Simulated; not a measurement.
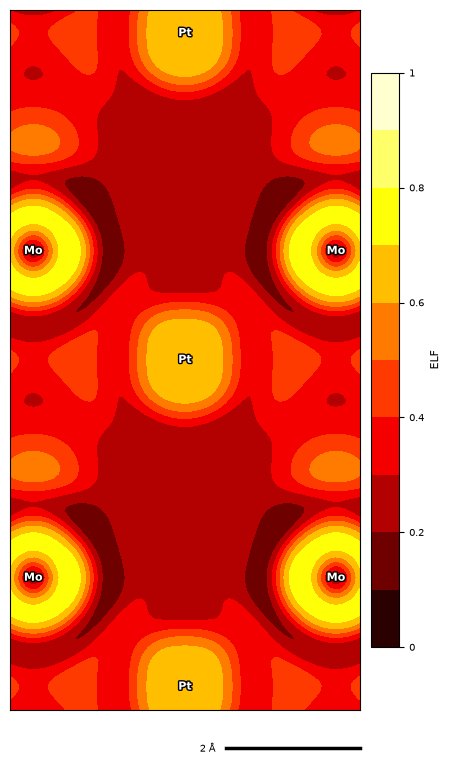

Figure. MoPt. ELF on the (110) plane of the conventional cell.

Space group P-6m2; a structure from a database of computed crystals, not necessarily the ambient phase; computed pressure about −13 GPa in this cell.

Method: Kohn-Sham DFT of a periodic cell, r2SCAN0, built-in PAW.

Core electrons are frozen (PAW), and the valence fields are smoothed inside the atomic spheres.

What does the map show?

Atoms in the plane: Pt and Mo.
Mo–Pt (2.79 Å): the ELF is about 0.35 at the midpoint.
The features right at Pt and Mo lie inside the PAW spheres, where the map follows smoothed inner orbitals and isn't to be read closely.

Does the calculation give a band gap?

It is metallic or semimetallic at this level of theory: no gap opens.

Timing: the r2SCAN0 single point behind this (2 atoms in its input) took 16 s (wall time) on one NVIDIA H100 GPU, with 2 threads of AMD EPYC 7R13 (Zen 3). The host was shared, so the time is rough. The program was a development build.
